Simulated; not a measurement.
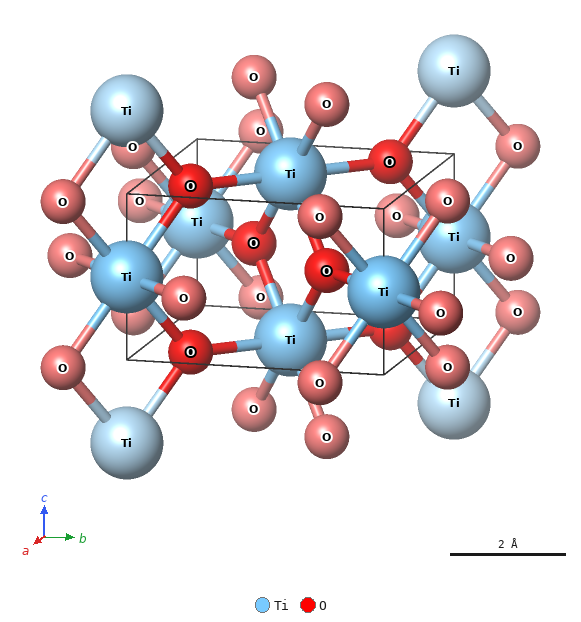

Figure 1. The structure (ball-and-stick view of the cell of the calculation, seen slightly off an axis; neighbours outside the cell are drawn fainter). Near neighbours in the crystal (not all of them lie inside the picture): Ti has 6 O at 1.96 to 2.00 Å; O has 3 Ti at 1.96 to 2.00 Å.

## Single-point calculation of TiO2

The run: single-point calculation of TiO2 (P4₂/mnm, 6 atoms in the cell). Method and program: DFT, PBE, plane waves, PAW, no spin polarisation.

The structure derives from a Materials Project entry.

**Input**
```yaml
crystal:
  lattice:
    - [4.6433174474, 0.0, 0.0]
    - [0.0, 4.6433174474, 0.0]
    - [0.0, 0.0, 2.9638682987]
  atoms:
    - { symbol: Ti, position: [0.5, 0.5, 0.0] }
    - { symbol: Ti, position: [0.0, 0.0, 0.5] }
    - { symbol: O, position: [0.6948714801, 0.6948714801, 0.5] }
    - { symbol: O, position: [0.8051285199, 0.1948714801, 0.0] }
    - { symbol: O, position: [0.1948714801, 0.8051285199, 0.0] }
    - { symbol: O, position: [0.3051285199, 0.3051285199, 0.5] }
basis:
  ecutwfc: 420
kpoints:
  mp_grid: { grid: [6, 6, 10], shift: [0.5, 0.5, 0.5] }
hamiltonian:
  xc: pbe
scf:
  occupations: { method: gaussian, width: 0.02 }
output:
  forces: true
  eigenvalues: true
  stress: true
```

Machine: 8 threads of AMD EPYC (Zen 3), 32 GiB of memory available, shared host.

Launch command:
```bash
dft run input.yaml --threads 8 --pin off --max-ram 20480MiB --backend cpu --events-out ev --progress --plain --runs-dir out
```

**The program's output**
```
Engine: dft, x86_64-unknown-linux-gnu
Pseudopotentials: kind: paw
Pseudopotential: Ti, paw, valence charge 12, recommended cutoff 420 eV (normal), Ti.paw
Pseudopotential: O, paw, valence charge 6, recommended cutoff 420 eV (normal), O.paw
Functional definition: PBE
  parameter kappa = 0.804
  parameter beta = 0.06672455060314922
  exchange = pbe_x(kappa = kappa, mu = beta*pi^2/3)
  correlation = pbe_c(beta = beta)
Crystal: 6 atoms, lattice volume = 63.902 Å³
Basis set: ecut = 420 eV, 1241 PW (Γ), exchange–correlation on 64×64×40 points (8 copies of the dense FFT grid, shifted against one another)
Bands: 30, of which v1, the nominal top of the filled ones, is band 24 counted from 1 (23 counted from 0)
Symmetry: 16 space group operations
Space group: P42/mnm (ITA 136), of the structure as read, at distance tolerance 4.0e-5 Å
k-points: 30 of 360
Non-local potential: Ti, projectors of the file, l = 0: 3, l = 1: 2, l = 2: 3, l = 3: 1
Non-local potential: O, projectors of the file, l = 0: 2, l = 1: 2, l = 2: 1
PAW form: soft (Blöchl's): semilocal exchange-correlation on the pseudo side does not see the compensation charge
PAW one-centre angular grid: Ti, 590 points (default); XC on 64 Gauss nodes
PAW one-centre angular grid: O, 110 points (default); XC on 64 Gauss nodes
Initial density: superposition of atomic densities (neutral atoms: chi_scale 0, normalization atom), corrected by the library's trained network
Initial wavefunctions: pseudopotential atomic-orbital guess
Functional: x = pbe(κ = 0.804, μ = 0.2195149727645171), c = pbe(β = 0.06672455060314922)
SCF iter   1: F=—  HF=-7277.303988 eV  |F-HF|=—  |Δ(HF+E_count)|=         —  Δρ=2.29e-3  dr2=2.22e-3  ethr=1.77e-3  ⟨swp⟩=5.8  Hψ=3676  notcnv=0
preconditioner: auto → Resta (q_TF=auto, 2.601 Å⁻¹)  ε∞=9.0  [insulator: Δε(μ)=1.978 eV  Ē_g=9.289 eV  σ=0.020 eV  W_gap=1.00  n_scr=18 (ndim 8)  ℏωp=26.3 eV  f_vac=0.021  D(μ)=0.00/eV (n_scr^D=0)  ε∞_Penn≈9.0]
SCF iter   2: F=—  HF=-7277.304682 eV  |F-HF|=—  |Δ(HF+E_count)|=   6.94e-4  Δρ=1.42e-3  dr2=7.26e-4  ethr=4.62e-6  ⟨swp⟩=2.6  Hψ=1816  notcnv=0  defer=41
SCF iter   3: F=—  HF=-7277.304863 eV  |F-HF|=—  |Δ(HF+E_count)|=   1.81e-4  Δρ=6.84e-4  dr2=1.50e-4  ethr=1.51e-6  ⟨swp⟩=2.0  Hψ=1357  notcnv=0  defer=11
automatic band count: iteration 3 solves 29 bands in place of 30: the levels show a gap, and the empty bands left out lie too high to hold charge; the band table lists the bands solved (type scf.n_extra_bands for more)
SCF iter   4: F=—  HF=-7277.305041 eV  |F-HF|=—  |Δ(HF+E_count)|=   1.78e-4  Δρ=2.38e-4  dr2=2.42e-5  ethr=3.12e-7  ⟨swp⟩=2.7  Hψ=1535  notcnv=0  defer=11
SCF iter   5: F=—  HF=-7277.305095 eV  |F-HF|=—  |Δ(HF+E_count)|=   5.44e-5  Δρ=4.69e-5  dr2=1.42e-6  ethr=5.04e-8  ⟨swp⟩=2.0  Hψ=1232  notcnv=0  defer=11
SCF iter   6: F=-7277.305096 eV  HF=-7277.305096 eV  |F-HF|=3.40e-8  |Δ(HF+E_count)|=   6.95e-7  Δρ=8.39e-6  dr2=7.12e-8  ethr=2.08e-10  ⟨swp⟩=4.1  Hψ=3779  notcnv=0
SCF 1 converged in 6 iterations: F = -7277.305096 eV  dr2 = 7.12e-8
  greatest PAW one-centre occupation: 0.999 electrons in one spin orbital (limit 2), on the Ti atom at site 1 (counted from 0), in its partial waves of l = 0
SCF converged after 6 iterations
Free energy (F): -7277.305096 eV
Harris-Foulkes:  -7277.305096 eV  (|F-HF|=3.40e-8)
Internal energy: -7277.305096 eV  (E = F + TS)
E sigma→0 (E₀):  -7277.305096 eV
Fermi energy:    9.708170 eV
--- Per-component energies (eV) ---
  E_band       = -406.878991
  E_kinetic    = 1244.041870
  E_local      = -3130.441720  (includes V_loc(G=0)·N_el)
  E_nonlocal   = 196.259751
  E_hartree    = 1190.707523
  E_xc         = -492.101000
  E_vxc        = -623.173517  (∫ρ·V_xc dr)
  E_paw        = -2721.453492  (= ΣΔE_a)
  E_vpaw       = -474.980689  (= ΣTr[D̂ρ^β])
  E_aug_tail   = 0.010243  (compensation charges beyond the density's cutoff)
  E_ewald      = -3564.328271
  E_smearing   = -0.000000  (= −TS)
  E_closure    = -0.000000  (closes the sum)
  Σ components = -7277.305096   (vs F -7277.305096, Δ=0.00e0)
--- Forces (eV/Å), atoms counted from 1 ---
  atom   1  Ti     0.00000000     0.00000000     0.00000000
  atom   2  Ti     0.00000000    -0.00000000     0.00000000
  atom   3  O     -0.00006260    -0.00006260     0.00000000
  atom   4  O      0.00006260    -0.00006260     0.00000000
  atom   5  O     -0.00006260     0.00006260     0.00000000
  atom   6  O      0.00006260     0.00006260     0.00000000
  max |Σ_I F_I| component: 3.04e-18 eV/Å
--- Stress (GPa, compression-positive) ---
        0.013340       0.000000       0.000000
        0.000000       0.013340       0.000000
        0.000000       0.000000       0.000449
  P = ⅓ Tr σ = 0.0090 GPa (0.090 kbar)
--- Band table (eV; the first three rows and the last of 30) ---
  k-point 0: bands = ["-48.1365", "-48.1228", "-24.4337", "-24.4242", "-24.2937", "-24.2835", "-24.2527", "-24.2248", "-9.2429", "-8.1727", "-7.5609", "-7.5171", "3.2341", "3.6486", "4.1344", "5.0176", "5.0336", "6.2012", "6.3313", "6.8089", "7.8499", "8.0855", "8.1984", "8.7084", "10.7322", "11.0574", "11.2069", "11.3314", "11.3895"]
  k-point 1: bands = ["-48.1287", "-48.1164", "-24.4131", "-24.4053", "-24.3321", "-24.3119", "-24.2840", "-24.2799", "-9.0497", "-8.0599", "-7.6469", "-7.6061", "3.5013", "3.8619", "4.3179", "4.8577", "4.8818", "6.1655", "6.6132", "6.6704", "7.1262", "7.8595", "7.8779", "8.6002", "11.0522", "11.0844", "11.2618", "11.5457", "11.5741"]
  k-point 2: bands = ["-48.1160", "-48.1062", "-24.4604", "-24.4415", "-24.3783", "-24.3688", "-24.2809", "-24.2753", "-8.7181", "-7.8986", "-7.7785", "-7.7497", "3.9460", "4.2025", "4.5524", "4.7819", "4.9991", "5.5050", "6.1892", "6.9329", "7.0266", "7.2992", "7.3954", "8.3505", "10.9353", "11.3538", "11.6196", "11.8267", "11.8952"]
  k-point 29: bands = ["-48.0924", "-48.0922", "-24.6532", "-24.6514", "-24.3098", "-24.3067", "-24.2826", "-24.2821", "-8.1327", "-8.0544", "-7.8163", "-7.7341", "4.0141", "4.2274", "4.3526", "4.5071", "5.2430", "5.4372", "6.1004", "6.1412", "7.4371", "7.5014", "7.9685", "8.0689", "11.1030", "11.3766", "11.8881", "11.9358", "11.9610"]
```

**Results in brief**

| quantity | value |
| --- | --- |
| outcome | converged |
| space group (tolerance 0.01 Å) | P4₂/mnm (136) |
| electrons treated | 48 |
| free energy | −7277.3051 eV |
| Fermi energy | 9.708 eV |
| gap on the k-point mesh | 2.00 eV |
| pressure | 0.01 GPa |
| largest force (length of the vector) | under 0.001 eV/Å |
| wall time | 2.1 s (CPU time 4.9 s) |
| peak memory | 0.49 GiB |

**Remarks**

Settings chosen away from the usual ones: kpoints.mp_grid.shift set to [0.5, 0.5, 0.5].
